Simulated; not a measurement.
Geometry relaxation of AlN (part 1 of 2)

The run: geometry relaxation of AlN (F-43m, 2 atoms in the cell). Method and program: DFT PBE, scalar-relativistic, plane waves, PAW, no spin polarisation.

The structure derives from a Materials Project entry. It belongs to a series of runs on one base structure; here: relaxed at 12 GPa. Figures and captions count atoms from 1; the log counts them from 0 in places.

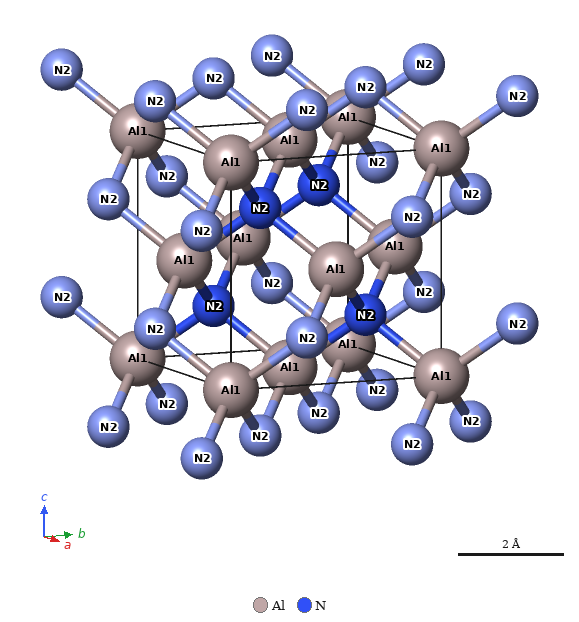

*The structure as given in the input (ball-and-stick view of the cell 4 times as large as that of the calculation, set on its symmetry axes, seen slightly off an axis; neighbours outside the cell are drawn fainter; atoms are numbered from 1 in the order of the input).*

Near neighbours in the crystal (not all of them lie inside the picture): Al has 4 N at 1.91 Å; N has 4 Al at 1.91 Å.

### The input
```yaml
crystal:
  lattice:
    - [0.0, 2.2015871054, 2.2015871054]
    - [2.2015871054, 0.0, 2.2015871054]
    - [2.2015871054, 2.2015871054, 0.0]
  atoms:
    - { symbol: Al, position: [0.0, 0.0, 0.0] }
    - { symbol: "N", position: [0.75, 0.75, 0.75] }
basis:
  ecutwfc: 420
kpoints:
  mp_grid: { grid: [10, 10, 10] }
hamiltonian:
  xc: pbe
scf:
  occupations: { method: fixed }
output:
  forces: true
  stress: true
  eigenvalues: true
  write_density: true
  write_potential: true
  elf: true
  volumetric_format: npy
relax:
  adjacent_minimum: "off"
  f_tol: 0.001
  max_steps: 60
  cell: { stress_tol: 0.02, p_target: 12.0 }
```

Launched with:
```bash
dft run input.yaml --threads 1 --pin off --max-ram 3072MiB --backend cpu --events-out ev --progress --plain --runs-dir out
```

### The program's output
```
Engine: dft, x86_64-unknown-linux-gnu
Pseudopotentials: kind: paw
Pseudopotential: Al, paw, valence charge 3, recommended cutoff 420 eV (normal), Al.paw
Pseudopotential: N, paw, valence charge 5, recommended cutoff 420 eV (normal), N.paw
Functional definition: PBE
  parameter kappa = 0.804
  parameter beta = 0.06672455060314922
  exchange = pbe_x(kappa = kappa, mu = beta*pi^2/3)
  correlation = pbe_c(beta = beta)
Crystal: 2 atoms, lattice volume = 21.342 Å³
Basis set: ecut = 420 eV, 411 PW (Γ), exchange–correlation on 48×48×48 points (8 copies of the dense FFT grid, shifted against one another)
Bands: 8, of which v1, the nominal top of the filled ones, is band 4 counted from 1 (3 counted from 0)
Symmetry: 24 space group operations
Space group: F-43m (ITA 216), of the structure as read, at distance tolerance 2.8e-5 Å
k-points: 47 of 1000 (time reversal used)
Non-local potential: Al, projectors of the file, l = 0: 2, l = 1: 2, l = 2: 1
Non-local potential: N, projectors of the file, l = 0: 2, l = 1: 2, l = 2: 1
PAW form: soft (Blöchl's): semilocal exchange-correlation on the pseudo side does not see the compensation charge
PAW one-centre angular grid: Al, 110 points (default); XC on 64 Gauss nodes
PAW one-centre angular grid: N, 110 points (default); XC on 64 Gauss nodes
Initial density: superposition of atomic densities (neutral atoms: chi_scale 0, normalization atom), corrected by the library's trained network
Initial wavefunctions: pseudopotential atomic-orbital guess
Functional: x = pbe(κ = 0.804, μ = 0.2195149727645171), c = pbe(β = 0.06672455060314922)
SCF iter   1: F=—  HF=-924.210919 eV  |F-HF|=—  |Δ(HF+E_count)|=         —  Δρ=6.97e-4  dr2=3.54e-5  ethr=1.77e-3  ⟨swp⟩=4.6  Hψ=2496  notcnv=0  defer=12
preconditioner: auto → none  [insulator: Δε(μ)=3.314 eV  Ē_g=15.171 eV  n_scr=0 (ndim 8)  ℏωp=22.7 eV  f_vac=0.000  ε∞_Penn≈3.2]
SCF iter   2: F=—  HF=-924.211060 eV  |F-HF|=—  |Δ(HF+E_count)|=   1.41e-4  Δρ=3.33e-4  dr2=7.87e-6  ethr=4.43e-7  ⟨swp⟩=2.0  Hψ=1036  notcnv=0  defer=92
SCF iter   3: F=—  HF=-924.211096 eV  |F-HF|=—  |Δ(HF+E_count)|=   3.57e-5  Δρ=1.59e-4  dr2=3.93e-6  ethr=9.83e-8  ⟨swp⟩=2.0  Hψ=564  notcnv=0  defer=92
iter 4 did not close the SCF: its close was put off for the readings that it lacked (scf_convergence_deferred on its scf_iter line)
SCF iter   4: F=-924.211096 eV  HF=-924.211096 eV  |F-HF|=8.72e-8  |Δ(HF+E_count)|=   1.69e-7  Δρ=1.72e-5  dr2=1.98e-8  ethr=4.92e-8  ⟨swp⟩=2.6  Hψ=543  notcnv=0  defer=92
iter 5 did not close the SCF: its close was put off for the readings that it lacked (scf_convergence_deferred on its scf_iter line)
SCF iter   5: F=-924.211096 eV  HF=-924.211096 eV  |F-HF|=1.77e-9  |Δ(HF+E_count)|=   8.93e-8  Δρ=3.39e-6  dr2=9.01e-10  ethr=2.47e-10  ⟨swp⟩=2.2  Hψ=540  notcnv=0  defer=92
SCF iter   6: F=-924.211096 eV  HF=-924.211096 eV  |F-HF|=1.14e-11  |Δ(HF+E_count)|=   2.01e-9  Δρ=2.85e-7  dr2=7.15e-12  ethr=1.13e-11  ⟨swp⟩=6.5  Hψ=2410  notcnv=0
SCF 1 converged in 6 iterations: F = -924.211096 eV  dr2 = 7.15e-12
  greatest PAW one-centre occupation: 0.787 electrons in one spin orbital (limit 2), on the N atom at site 1 (counted from 0), in its partial waves of l = 0
relax step   1: F+E_penalty+E_count = -924.21109637 eV  Δ(F+E_penalty+E_count) = +0.000e0 eV  max|allowed force component| = 1.989e-16 eV/Å  Δτ_max = 0.0000 Å  P = +0.003 GPa  Ω = 21.342 Å³  (6 SCF iters, dr2 threshold 1.00e-7 eV, accepted)
Crystal: 2 atoms, lattice volume = 20.684 Å³
Initial density: handed on by an earlier stage of this run
Initial wavefunctions: those handed on with the density
iter 1 solved again at ethr=1.51e-4 eV; its pass at ethr=3.10e-3 eV (dr2=1.21e-2 eV) is discarded
SCF iter   1: F=—  HF=-924.203584 eV  |F-HF|=—  |Δ(HF+E_count)|=         —  Δρ=7.22e-3  dr2=1.23e-2  ethr=1.51e-4  ⟨swp⟩=1.0  Hψ=2862  notcnv=0  defer=35
preconditioner: auto → none  [insulator: Δε(μ)=3.430 eV  Ē_g=15.523 eV  n_scr=0 (ndim 8)  ℏωp=23.1 eV  f_vac=0.000  ε∞_Penn≈3.2]
SCF iter   2: F=—  HF=-924.200416 eV  |F-HF|=—  |Δ(HF+E_count)|=   3.17e-3  Δρ=3.29e-3  dr2=1.53e-3  ethr=1.51e-4  ⟨swp⟩=2.3  Hψ=639  notcnv=0  defer=92
SCF iter   3: F=—  HF=-924.199931 eV  |F-HF|=—  |Δ(HF+E_count)|=   4.85e-4  Δρ=6.74e-4  dr2=6.53e-5  ethr=1.91e-5  ⟨swp⟩=2.4  Hψ=618  notcnv=0  defer=92
SCF iter   4: F=—  HF=-924.199953 eV  |F-HF|=—  |Δ(HF+E_count)|=   2.19e-5  Δρ=5.82e-5  dr2=3.34e-7  ethr=8.16e-7  ⟨swp⟩=2.8  Hψ=620  notcnv=0  defer=71
SCF iter   5: F=-924.199953 eV  HF=-924.199953 eV  |F-HF|=4.37e-9  |Δ(HF+E_count)|=   3.14e-7  Δρ=4.89e-6  dr2=2.47e-9  ethr=2.50e-9  ⟨swp⟩=9.0  Hψ=2733  notcnv=0
SCF 2 converged in 5 iterations: F = -924.199953 eV  dr2 = 2.47e-9
  greatest PAW one-centre occupation: 0.789 electrons in one spin orbital (limit 2), on the N atom at site 1 (counted from 0), in its partial waves of l = 0
relax step   2: F+E_penalty+E_count = -924.19995328 eV  Δ(F+E_penalty+E_count) = +1.114e-2 eV  max|allowed force component| = 1.503e-16 eV/Å  Δτ_max = 0.0000 Å  P = +6.575 GPa  Ω = 20.684 Å³  energy of the carried Pulay correction = +2.042e-3 eV  (5 SCF iters, dr2 threshold 2.00e-7 eV, accepted)
Crystal: 2 atoms, lattice volume = 20.170 Å³
iter 1 solved again at ethr=1.01e-4 eV; its pass at ethr=3.10e-3 eV (dr2=8.09e-3 eV) is discarded
SCF iter   1: F=—  HF=-924.173802 eV  |F-HF|=—  |Δ(HF+E_count)|=         —  Δρ=6.01e-3  dr2=8.19e-3  ethr=1.01e-4  ⟨swp⟩=1.0  Hψ=2843  notcnv=0  defer=28
preconditioner: auto → none  [insulator: Δε(μ)=3.425 eV  Ē_g=15.762 eV  n_scr=0 (ndim 8)  ℏωp=23.4 eV  f_vac=0.000  ε∞_Penn≈3.2]
SCF iter   2: F=—  HF=-924.171631 eV  |F-HF|=—  |Δ(HF+E_count)|=   2.17e-3  Δρ=2.63e-3  dr2=9.30e-4  ethr=1.01e-4  ⟨swp⟩=2.3  Hψ=639  notcnv=0  defer=92
SCF iter   3: F=—  HF=-924.171330 eV  |F-HF|=—  |Δ(HF+E_count)|=   3.01e-4  Δρ=5.52e-4  dr2=4.15e-5  ethr=1.16e-5  ⟨swp⟩=2.4  Hψ=618  notcnv=0  defer=92
SCF iter   4: F=—  HF=-924.171348 eV  |F-HF|=—  |Δ(HF+E_count)|=   1.80e-5  Δρ=4.84e-5  dr2=2.22e-7  ethr=5.18e-7  ⟨swp⟩=2.4  Hψ=590  notcnv=0  defer=28
SCF iter   5: F=-924.171348 eV  HF=-924.171348 eV  |F-HF|=2.64e-9  |Δ(HF+E_count)|=   2.02e-7  Δρ=3.81e-6  dr2=1.49e-9  ethr=2.50e-9  ⟨swp⟩=9.0  Hψ=2706  notcnv=0
SCF 3 converged in 5 iterations: F = -924.171348 eV  dr2 = 1.49e-9
  greatest PAW one-centre occupation: 0.790 electrons in one spin orbital (limit 2), on the N atom at site 1 (counted from 0), in its partial waves of l = 0
relax step   3: F+E_penalty+E_count = -924.17134849 eV  Δ(F+E_penalty+E_count) = +2.860e-2 eV  max|allowed force component| = 8.558e-17 eV/Å  Δτ_max = 0.0000 Å  P = +12.409 GPa  Ω = 20.170 Å³  energy of the carried Pulay correction = +3.680e-3 eV  (5 SCF iters, dr2 threshold 2.00e-7 eV, accepted)
Crystal: 2 atoms, lattice volume = 20.204 Å³
iter 1 solved again at ethr=4.73e-7 eV; its pass at ethr=3.10e-3 eV (dr2=3.78e-5 eV) is discarded
SCF iter   1: F=—  HF=-924.173810 eV  |F-HF|=—  |Δ(HF+E_count)|=         —  Δρ=4.10e-4  dr2=3.82e-5  ethr=4.73e-7  ⟨swp⟩=1.0  Hψ=2621  notcnv=0
preconditioner: auto → none  [insulator: Δε(μ)=3.336 eV  Ē_g=15.704 eV  n_scr=0 (ndim 8)  ℏωp=23.4 eV  f_vac=0.000  ε∞_Penn≈3.2]
SCF iter   2: F=—  HF=-924.173831 eV  |F-HF|=—  |Δ(HF+E_count)|=   2.13e-5  Δρ=1.77e-4  dr2=4.22e-6  ethr=4.73e-7  ⟨swp⟩=2.3  Hψ=542  notcnv=0
SCF iter   3: F=—  HF=-924.173830 eV  |F-HF|=—  |Δ(HF+E_count)|=   1.39e-6  Δρ=3.65e-5  dr2=1.80e-7  ethr=2.50e-9  ⟨swp⟩=7.4  Hψ=2762  notcnv=0
SCF iter   4: F=-924.173830 eV  HF=-924.173830 eV  |F-HF|=6.37e-10  |Δ(HF+E_count)|=   6.94e-8  Δρ=3.16e-6  dr2=9.65e-10  ethr=2.25e-9  ⟨swp⟩=8.0  Hψ=2392  notcnv=0
SCF 4 converged in 4 iterations: F = -924.173830 eV  dr2 = 9.65e-10
relax step   4: F+E_penalty+E_count = -924.17382987 eV  Δ(F+E_penalty+E_count) = -2.481e-3 eV  max|allowed force component| = 7.401e-17 eV/Å  Δτ_max = 0.0000 Å  P = +12.001 GPa  Ω = 20.204 Å³  energy of the carried Pulay correction = +3.570e-3 eV  (4 SCF iters, dr2 threshold 2.00e-7 eV, accepted)
Initial wavefunctions: pseudopotential atomic-orbital guess (no wavefunctions were taken with the density)
iter 1 solved again at ethr=4.24e-8 eV; its pass at ethr=3.10e-3 eV (dr2=3.39e-6 eV) is discarded
SCF iter   1: F=—  HF=-924.171103 eV  |F-HF|=—  |Δ(HF+E_count)|=         —  Δρ=2.71e-4  dr2=1.99e-6  ethr=4.24e-8  ⟨swp⟩=3.0  Hψ=3502  notcnv=0  defer=45
preconditioner: auto → none  [insulator: Δε(μ)=3.342 eV  Ē_g=15.707 eV  n_scr=0 (ndim 8)  ℏωp=23.4 eV  f_vac=0.000  ε∞_Penn≈3.2]
SCF iter   2: F=—  HF=-924.171141 eV  |F-HF|=—  |Δ(HF+E_count)|=   3.72e-5  Δρ=1.32e-4  dr2=5.49e-7  ethr=2.49e-8  ⟨swp⟩=2.6  Hψ=549  notcnv=0  defer=20
SCF iter   3: F=—  HF=-924.171143 eV  |F-HF|=—  |Δ(HF+E_count)|=   1.82e-6  Δρ=4.67e-5  dr2=1.46e-7  ethr=6.86e-9  ⟨swp⟩=2.6  Hψ=545  notcnv=0
SCF iter   4: F=—  HF=-924.171143 eV  |F-HF|=—  |Δ(HF+E_count)|=   1.28e-7  Δρ=4.36e-6  dr2=9.74e-10  ethr=1.83e-9  ⟨swp⟩=2.0  Hψ=551  notcnv=0
SCF iter   5: F=—  HF=-924.171143 eV  |F-HF|=—  |Δ(HF+E_count)|=   1.53e-9  Δρ=2.93e-7  dr2=8.45e-12  ethr=1.22e-11  ⟨swp⟩=3.0  Hψ=608  notcnv=0
SCF iter   6: F=-924.171143 eV  HF=-924.171143 eV  |F-HF|=0.00e0  |Δ(HF+E_count)|=  3.87e-12  Δρ=8.47e-8  dr2=5.52e-13  ethr=1.00e-12  ⟨swp⟩=5.3  Hψ=1842  notcnv=0
SCF 5 converged in 6 iterations: F = -924.171143 eV  dr2 = 5.52e-13
relax step   5: F+E_penalty+E_count = -924.17114263 eV  Δ(F+E_penalty+E_count) = +2.687e-3 eV  max|allowed force component| = 5.551e-17 eV/Å  Δτ_max = 0.0000 Å  P = +11.745 GPa  Ω = 20.204 Å³  stress off target by 2.55e-1 GPa  SCF on the basis re-selected at this cell (its energy is not comparable with the rows above)  (6 SCF iters)
basis re-selected at this cell: Δ(F+E_penalty+E_count) = +2.687e-3 eV, ΔP = -0.255 GPa vs the last step (what re-selecting the basis moved, of the pressure what is left beyond the Pulay correction that the steps carried, after the strain that the cell walked since its last selection, with what the two solves' SCF thresholds leave and, on support functions, any second-order correction that the steps lacked; it is no measure of the basis error at this ecutwfc). This SCF's stress stands 2.55e-1 GPa from its target on what of the cell is left free (relax.cell.stress_tol is 2.00e-2 GPa) and its largest allowed force component is 5.55e-17 eV/Å (relax.f_tol is 1.00e-3 eV/Å): not within both, so this SCF does not close the relaxation
Crystal: 2 atoms, lattice volume = 20.183 Å³
iter 1 solved again at ethr=1.85e-7 eV; its pass at ethr=3.10e-3 eV (dr2=1.48e-5 eV) is discarded
SCF iter   1: F=—  HF=-924.169607 eV  |F-HF|=—  |Δ(HF+E_count)|=         —  Δρ=2.58e-4  dr2=1.50e-5  ethr=1.85e-7  ⟨swp⟩=1.0  Hψ=2620  notcnv=0
preconditioner: auto → none  [insulator: Δε(μ)=3.346 eV  Ē_g=15.719 eV  n_scr=0 (ndim 8)  ℏωp=23.4 eV  f_vac=0.000  ε∞_Penn≈3.2]
SCF iter   2: F=—  HF=-924.169635 eV  |F-HF|=—  |Δ(HF+E_count)|=   2.77e-5  Δρ=1.13e-4  dr2=1.73e-6  ethr=1.85e-7  ⟨swp⟩=2.2  Hψ=542  notcnv=0
SCF iter   3: F=-924.169634 eV  HF=-924.169634 eV  |F-HF|=2.84e-8  |Δ(HF+E_count)|=   5.58e-7  Δρ=2.41e-5  dr2=7.75e-8  ethr=2.03e-9  ⟨swp⟩=6.8  Hψ=2610  notcnv=0
SCF 6 converged in 3 iterations: F = -924.169634 eV  dr2 = 7.75e-8
relax step   6: F+E_penalty+E_count = -924.16963419 eV  Δ(F+E_penalty+E_count) = +1.508e-3 eV  max|allowed force component| = 1.434e-16 eV/Å  Δτ_max = 0.0000 Å  P = +11.998 GPa  Ω = 20.183 Å³  energy of the carried Pulay correction = +6.771e-5 eV  (3 SCF iters, dr2 threshold 1.62e-7 eV, accepted)
iter 1 solved again at ethr=4.08e-8 eV; its pass at ethr=3.10e-3 eV (dr2=3.27e-6 eV) is discarded
SCF iter   1: F=—  HF=-924.169468 eV  |F-HF|=—  |Δ(HF+E_count)|=         —  Δρ=2.77e-5  dr2=7.81e-8  ethr=4.08e-8  ⟨swp⟩=3.0  Hψ=3519  notcnv=0  defer=45
preconditioner: auto → none  [insulator: Δε(μ)=3.343 eV  Ē_g=15.718 eV  n_scr=0 (ndim 8)  ℏωp=23.4 eV  f_vac=0.000  ε∞_Penn≈3.2]
SCF iter   2: F=—  HF=-924.169499 eV  |F-HF|=—  |Δ(HF+E_count)|=   3.13e-5  Δρ=1.50e-5  dr2=2.28e-8  ethr=9.77e-10  ⟨swp⟩=2.0  Hψ=564  notcnv=0  defer=14
SCF iter   3: F=—  HF=-924.169499 eV  |F-HF|=—  |Δ(HF+E_count)|=  8.86e-10  Δρ=3.87e-6  dr2=2.08e-9  ethr=2.84e-10  ⟨swp⟩=2.6  Hψ=572  notcnv=0  defer=14
SCF iter   4: F=—  HF=-924.169499 eV  |F-HF|=—  |Δ(HF+E_count)|=  5.18e-10  Δρ=9.20e-7  dr2=8.39e-11  ethr=2.60e-11  ⟨swp⟩=2.6  Hψ=540  notcnv=0  defer=14
SCF iter   5: F=—  HF=-924.169499 eV  |F-HF|=—  |Δ(HF+E_count)|=  5.91e-12  Δρ=5.02e-7  dr2=1.94e-11  ethr=1.05e-12  ⟨swp⟩=1.4  Hψ=444  notcnv=0  defer=14
SCF iter   6: F=-924.169499 eV  HF=-924.169499 eV  |F-HF|=0.00e0  |Δ(HF+E_count)|=  1.49e-11  Δρ=9.87e-8  dr2=9.01e-13  ethr=1.00e-12  ⟨swp⟩=5.3  Hψ=2188  notcnv=0
SCF 7 converged in 6 iterations: F = -924.169499 eV  dr2 = 9.01e-13
relax step   7: F+E_penalty+E_count = -924.16949924 eV  Δ(F+E_penalty+E_count) = +1.350e-4 eV  max|allowed force component| = 1.110e-16 eV/Å  Δτ_max = 0.0000 Å  P = +11.995 GPa  Ω = 20.183 Å³  stress off target by 5.22e-3 GPa  SCF on the basis re-selected at this cell (its energy is not comparable with the rows above)  (6 SCF iters)
```

Timing: the PBE cell relaxation behind this (2 atoms in its input) took 4.9 s on one thread of Intel Xeon 6975P-C (Granite Rapids), with a peak memory of 0.33 GiB. The host was shared with other jobs. The program was a development build.
